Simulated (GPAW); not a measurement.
**Cost against accuracy in the optics of GeBi3**

How far do the settings move the optical read-outs of GeBi3?

Method: DFT, PBE, plane-wave PAW (GPAW data sets), scalar-relativistic, RPA, optical limit, in GPAW 26.7.0.

## 1. The structure

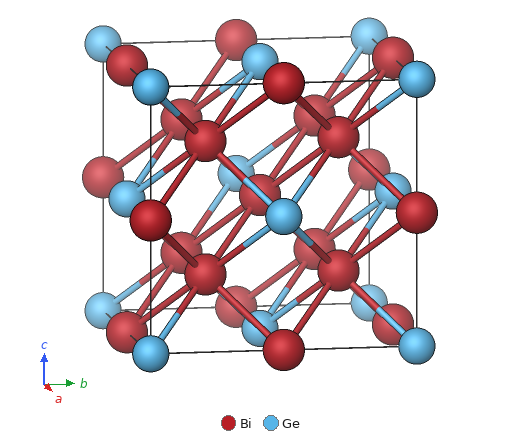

Start, viewed slightly off an axis; bismuth red, germanium blue. This picture shows the conventional cell, with its axes. Some periodic images of atoms are drawn too.

As a file:

```cif
data_structure
_symmetry_space_group_name_H-M 'Fm-3m'
_symmetry_Int_Tables_number 225
_cell_length_a 7.7336
_cell_length_b 7.7336
_cell_length_c 7.7336
_cell_angle_alpha 90.000
_cell_angle_beta 90.000
_cell_angle_gamma 90.000
_cell_volume 462.54
loop_
_atom_site_label
_atom_site_type_symbol
_atom_site_symmetry_multiplicity
_atom_site_Wyckoff_symbol
_atom_site_fract_x
_atom_site_fract_y
_atom_site_fract_z
_atom_site_occupancy
Bi1 Bi 4 b 0.50000 0.00000 0.00000 1
Bi2 Bi 8 c 0.25000 0.25000 0.75000 1
Ge1 Ge 4 a 0.00000 0.00000 0.00000 1
```

## 2. Ground state

The self-consistent density comes first; it also tells whether there is a gap, which decides the occupations and the need for a Drude term.

This step: DFT, PBE, plane-wave PAW (GPAW data sets), scalar-relativistic, ground state (GPAW 26.7.0).

Input file gs.py:

```python
from ase import Atoms
from ase.dft.bandgap import bandgap
from gpaw import GPAW, PW, FermiDirac

atoms = Atoms(['Bi', 'Bi', 'Bi', 'Ge'],
              cell=[[0.00000000, 3.86682100, 3.86682100],
                    [3.86682100, 0.00000000, 3.86682100],
                    [3.86682100, 3.86682100, 0.00000000]],
              scaled_positions=[[0.50000000, 0.50000000, 0.50000000],
                                [0.75000000, 0.75000000, 0.75000000],
                                [0.25000000, 0.25000000, 0.25000000],
                                [0.00000000, 0.00000000, 0.00000000]],
              pbc=[True, True, True])
atoms.calc = GPAW(mode=PW(450), xc='PBE', kpts={'size': (5, 5, 5), 'gamma': True},
                  occupations=FermiDirac(0.05), maxiter=150, txt='gs.txt')
print('energy (eV)', atoms.get_potential_energy())
print('Fermi level (eV)', atoms.calc.get_fermi_level())
print('valence electrons', atoms.calc.get_number_of_electrons())
print('gap (eV)', bandgap(atoms.calc, output=None)[0])
print('direct gap (eV)', bandgap(atoms.calc, direct=True, output=None)[0])
atoms.calc.write('gs.gpw')
```

On the command line:

```sh
$ OMP_NUM_THREADS=1 python gs.py
```

Numbers of over 12 decimals in the logs are rounded to 6 here.

The log of the run:

```text
__  _  _
 | _ |_)|_||  |
 |__||  | ||/\| - 26.7.0

Versions:
  Python: 3.12.14
  ASE:    3.29.0
  Numpy:  2.5.5
  Scipy:  1.18.1
  Libxc:  7.0.0

Input parameters:
  mode=PW(ecut=450.000000),
  kpts=MonkhorstPack(size=(5, 5, 5), gamma=True),
  maxiter=150,
  occupations=Occupations(name='fermi-dirac', width=0.05, fixmagmom=False),
  xc=XC(name='PBE')

Diagonalizing LCAO Hamiltonian
Converting LCAO to pw mode

[...]
| band index |      eig [eV] | occ [0-2] |
|          0 |       -15.892 |     2.000 |
|        ... |               |           |
|         20 |         5.036 |     2.000 |
|         21 |         5.036 |     2.000 |
[...]
|         29 |        11.093 |     0.000 |
|         30 |        12.993 |     0.000 |

No gap
No difference between direct/indirect transitions

--- standard output ---
energy (eV) -17.629366
Fermi level (eV) 7.688020
valence electrons 49.0
gap (eV) 0.0
direct gap (eV) 0.0
[key lines of the parts left out:]
Converged in 9 steps
Free energy:     -17.642199
dipole moment: (-25.368546, -25.368546, -25.368546)  # |e|*Ang
```

The job ended after 15 s (1 thread of Arm Neoverse V2, shared host; peak memory 0.17 GiB).

Numbers from this step:

```
energy       : -17.63 eV
Fermi energy : 7.688 eV
electrons    : 49
```

There are states at the Fermi level within the smearing, so the occupations stay smeared and the carriers get a Drude term.

## 3. Bands for the response

The response needs many more empty bands than the density does.

This step: DFT, PBE, plane-wave PAW (GPAW data sets), scalar-relativistic, bands at fixed density (GPAW 26.7.0).

Input file nscf.py:

```python
from ase.dft.bandgap import bandgap
from gpaw import GPAW, FermiDirac

calc = GPAW('gs.gpw').fixed_density(kpts={'size': (8, 8, 8), 'gamma': True}, nbands=47, convergence={'bands': 41},
                                    occupations=FermiDirac(0.05), txt='nscf.txt')
print('gap (eV)', bandgap(calc, output=None)[0])
print('direct gap (eV)', bandgap(calc, direct=True, output=None)[0])
calc.write('full.gpw', mode='all')
```

On the command line:

```sh
$ OMP_NUM_THREADS=1 python nscf.py
```

The log of the run:

```text
Diagonalizing LCAO Hamiltonian
Converting LCAO to pw mode
convergence criteria:
- Maximum integral of absolute [eigenst]ate change: 4e-08 eV^2 / valence electron
maximum number of iterations: 150

SCF iterations
|iter     |      energy | eigst |  dens |
|iter:   1||             | +2.66 |       |
|iter:   2||             | +1.23 |       |
|iter:   3||             | +0.15 |       |
[...]
|iter:  10||             | -6.01 |       |
|iter:  11||             | -6.80 |       |
|iter:  12||             | -7.60c|       |
SCF steps: 12
  __  _  _
 | _ |_)|_||  |
 |__||  | ||/\| - 26.7.0

Versions:
  Python: 3.12.14
  ASE:    3.29.0
  Numpy:  2.5.5
  Scipy:  1.18.1
  Libxc:  7.0.0

Input parameters:
  mode=PW(ecut=450.000000),
  convergence={'bands': 41},
  gpts=array([27, 27, 27]),
  kpts=MonkhorstPack(size=(8, 8, 8), gamma=True),
  maxiter=150,
  nbands=47,
  occupations=Occupations(name='fermi-dirac', width=0.05, fixmagmom=False),
  parallel={},
  xc=XC(name='PBE')

--- standard output ---
gap (eV) 0.0
direct gap (eV) 0.0
```

Wall time 61 s (1 thread); peak memory 0.24 GiB.

## 4. Dielectric function, RPA

Local fields let the induced charge screen the field inside the cell, which as a rule lowers ε, most along directions where the density is uneven.

This step: DFT, PBE, plane-wave PAW (GPAW data sets), scalar-relativistic, RPA, optical limit (GPAW 26.7.0).

Input file df.py:

```python
from gpaw.response.df import DielectricFunction

df = DielectricFunction('full.gpw', frequencies={'type': 'nonlinear', 'domega0': 0.03, 'omega2': 8},
                        ecut=50,
                        eta=0.1,
                        nbands=41,
                        rate=0.05,
                        txt='df.txt')
for direction in ['x']:
    df.get_dielectric_function(xc='RPA', direction=direction, filename=f'df_{direction}.csv')
```

On the command line:

```sh
$ OMP_NUM_THREADS=1 python df.py
```

The log of the run:

```text
Using integrator: PointIntegrator
NonLinearFrequencyDescriptor(from 0.000 to 37.002 eV, 424 points)
Nonperiodic BCs:  [False False False]
Using integrator: PointIntegrator
NonLinearFrequencyDescriptor(from 0.000 to 37.002 eV, 424 points)
Nonperiodic BCs:  [False False False]
Using integrator: PointIntegrator

Calculating chi0 body with:
    Ground state adapter containing:
    Number of spins: 1
    Number of kpoints: 512
    Number of irreducible kpoints: 29
    Number of completely occupied states: 21
    Number of partially occupied states: 28

[...]
Integral kind: spectral function wings

Calculating drude chi0 with:
    Number of frequency points:424
    Plasma frequency decay rate: 0.05 eV

    Ground state adapter containing:
    Number of spins: 1
    Number of kpoints: 512
    Number of irreducible kpoints: 29
    Number of completely occupied states: 21
    Number of partially occupied states: 28

Symmetries of q_c:
    Direct symmetries (Uq -> q): 48
    Indirect symmetries (TUq -> q): 0
In total 48 allowed symmetries.

29 groups of equivalent kpoints. 94.3359375% reduction.

Integral kind: intraband
Plasma frequency:
[[13.31-0.j  0.  -0.j  0.  +0.j]
 [ 0.  -0.j 13.31-0.j  0.  +0.j]
 [ 0.  +0.j  0.  +0.j 13.31-0.j]]
```

The job ended after 17 s (1 thread; peak memory 0.43 GiB).

Sum at mesh points, not converged in k. Im ε, E ∥ x against photon energy; read off at these points:

```
photon energy (eV)  Im ε, E ∥ x
                 1         59.8
                 2         20.4
                 3         9.90
                 4         2.19
                 5         5.11
                 6         2.49
                 7         1.70
                 8        0.891
                 9        0.765
```

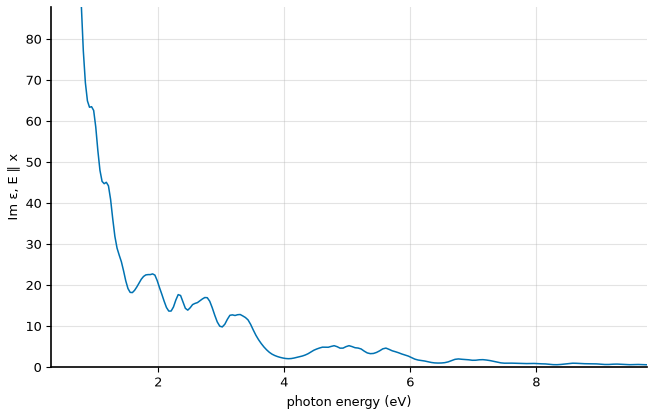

Im ε, E ∥ x, plotted against photon energy.

## 5. ALDA kernel

ALDA on top of RPA lets exchange and correlation respond too.

This step: DFT, PBE, plane-wave PAW (GPAW data sets), scalar-relativistic, linear-response TDDFT with the ALDA kernel, optical limit (GPAW 26.7.0).

df.py: that of step 4 with these lines changed.

```diff
@@ -9,2 +9,2 @@
 for direction in ['x']:
-    df.get_dielectric_function(xc='RPA', direction=direction, filename=f'df_{direction}.csv')
+    df.get_dielectric_function(xc='ALDA', direction=direction, filename=f'df_{direction}.csv')
```

On the command line:

```sh
$ OMP_NUM_THREADS=1 python df.py
```

The log of the run:

```text
Using integrator: PointIntegrator
NonLinearFrequencyDescriptor(from 0.000 to 37.002 eV, 424 points)
Nonperiodic BCs:  [False False False]
Using integrator: PointIntegrator
NonLinearFrequencyDescriptor(from 0.000 to 37.002 eV, 424 points)
Nonperiodic BCs:  [False False False]
Using integrator: PointIntegrator

Calculating chi0 body with:
    Ground state adapter containing:
    Number of spins: 1
    Number of kpoints: 512
    Number of irreducible kpoints: 29
    Number of completely occupied states: 21
    Number of partially occupied states: 28

[...]
Integral kind: spectral function wings

Calculating drude chi0 with:
    Number of frequency points:424
    Plasma frequency decay rate: 0.05 eV

    Ground state adapter containing:
    Number of spins: 1
    Number of kpoints: 512
    Number of irreducible kpoints: 29
    Number of completely occupied states: 21
    Number of partially occupied states: 28

Symmetries of q_c:
    Direct symmetries (Uq -> q): 48
    Indirect symmetries (TUq -> q): 0
In total 48 allowed symmetries.

29 groups of equivalent kpoints. 94.3359375% reduction.

Integral kind: intraband
Plasma frequency:
[[13.31-0.j  0.  -0.j  0.  +0.j]
 [ 0.  -0.j 13.31-0.j  0.  +0.j]
 [ 0.  +0.j  0.  +0.j 13.31-0.j]]
```

Elapsed: 23 s, on 1 thread; peak memory 1.2 GiB.

The runs together. Im ε against photon energy; read off at these points:

```
photon energy (eV)  base run  ALDA kernel
               0.5       230          230
               1.0      59.8         59.8
               1.5      20.3         20.4
               2.0      20.4         20.6
               2.5      14.4         14.7
               3.0      9.90         10.1
               3.5      9.39         9.32
               4.0      2.19         2.23
               4.5      4.33         4.54
               5.0      5.11         5.33
               5.5      3.88         4.10
               6.0      2.49         2.47
               6.5      1.04         1.08
               7.0      1.70         1.75
               7.5     0.983        0.987
               8.0     0.891        0.914
               8.5     0.870        0.934
               9.0     0.765        0.775
               9.5     0.622        0.651
```

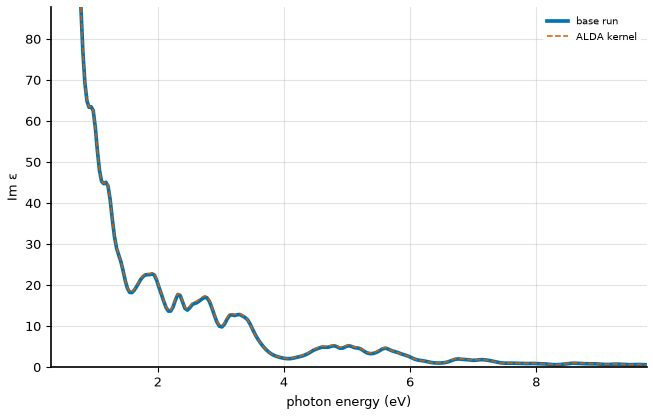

Im ε, plotted against photon energy.

## 6. Local-field cutoff, 15 eV

Local fields come from the short-wavelength part of the response; the cutoff sets how many plane waves describe it.

This step: DFT, PBE, plane-wave PAW (GPAW data sets), scalar-relativistic, RPA, optical limit (GPAW 26.7.0).

Input file df.py:

```python
from gpaw.response.df import DielectricFunction

df = DielectricFunction('full.gpw', frequencies={'type': 'nonlinear', 'domega0': 0.03, 'omega2': 8},
                        ecut=15,
                        eta=0.1,
                        nbands=41,
                        rate=0.05,
                        txt='df.txt')
for direction in ['x']:
    df.get_dielectric_function(xc='RPA', direction=direction, filename=f'df_{direction}.csv')
```

On the command line:

```sh
$ OMP_NUM_THREADS=1 python df.py
```

The log of the run:

```text
Using integrator: PointIntegrator
NonLinearFrequencyDescriptor(from 0.000 to 37.002 eV, 424 points)
Nonperiodic BCs:  [False False False]
Using integrator: PointIntegrator
NonLinearFrequencyDescriptor(from 0.000 to 37.002 eV, 424 points)
Nonperiodic BCs:  [False False False]
Using integrator: PointIntegrator

Calculating chi0 body with:
    Ground state adapter containing:
    Number of spins: 1
    Number of kpoints: 512
    Number of irreducible kpoints: 29
    Number of completely occupied states: 21
    Number of partially occupied states: 28

[...]
Integral kind: spectral function wings

Calculating drude chi0 with:
    Number of frequency points:424
    Plasma frequency decay rate: 0.05 eV

    Ground state adapter containing:
    Number of spins: 1
    Number of kpoints: 512
    Number of irreducible kpoints: 29
    Number of completely occupied states: 21
    Number of partially occupied states: 28

Symmetries of q_c:
    Direct symmetries (Uq -> q): 48
    Indirect symmetries (TUq -> q): 0
In total 48 allowed symmetries.

29 groups of equivalent kpoints. 94.3359375% reduction.

Integral kind: intraband
Plasma frequency:
[[13.31-0.j  0.  -0.j  0.  +0.j]
 [ 0.  -0.j 13.31-0.j  0.  +0.j]
 [ 0.  +0.j  0.  +0.j 13.31-0.j]]
```

Wall time 15 s (1 thread); peak memory 0.27 GiB.

The local-field cutoff is low, so local fields may not be converged.

The runs together. Table of Im ε by photon energy; read off at these points:

```
photon energy (eV)  base run  local-field cutoff, 15 eV
               0.5       230                        230
               1.0      59.8                       59.6
               1.5      20.3                       20.8
               2.0      20.4                       21.0
               2.5      14.4                       15.7
               3.0      9.90                       10.8
               3.5      9.39                       9.12
               4.0      2.19                       2.31
               4.5      4.33                       5.11
               5.0      5.11                       5.57
               5.5      3.88                       4.27
               6.0      2.49                       2.43
               6.5      1.04                       1.13
               7.0      1.70                       1.82
               7.5     0.983                       1.02
               8.0     0.891                      0.979
               8.5     0.870                       1.05
               9.0     0.765                      0.866
               9.5     0.622                      0.742
```

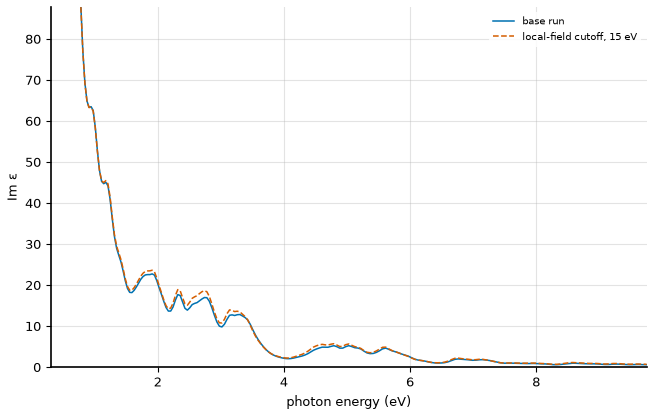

Im ε against photon energy.

## 7. Summary of results

In words: The carriers' damping of 0.05 eV is typed, not computed; it shapes the response at the lowest energies. Spin-orbit coupling is left out although heavy atoms are present. The curves end at 10 eV, about where the summed bands run out. GPAW's carrier term has the form −ωp²/(ω + i·rate)², which damps like twice the rate and fails at low energy, so the curves leave the lowest energies out. In the base run the sum runs over mesh points 0.18 Å⁻¹ apart with no interpolation, so peaks are partly noise of the mesh, and the Drude plasma energy, a sum over the Fermi surface, isn't converged.

[Machine, clock and banner lines and Python warnings are left out of the logs.]

[Logs are printed without paths, hosts, clocks, repeated set-up lines and the standing remarks that a program may print on its own settings, such as how far it seeks lower states.]

[Hosts, paths, dates, database ids (printed as entryN), source tags and the programs' standing remarks are cut or masked in the printed files.]
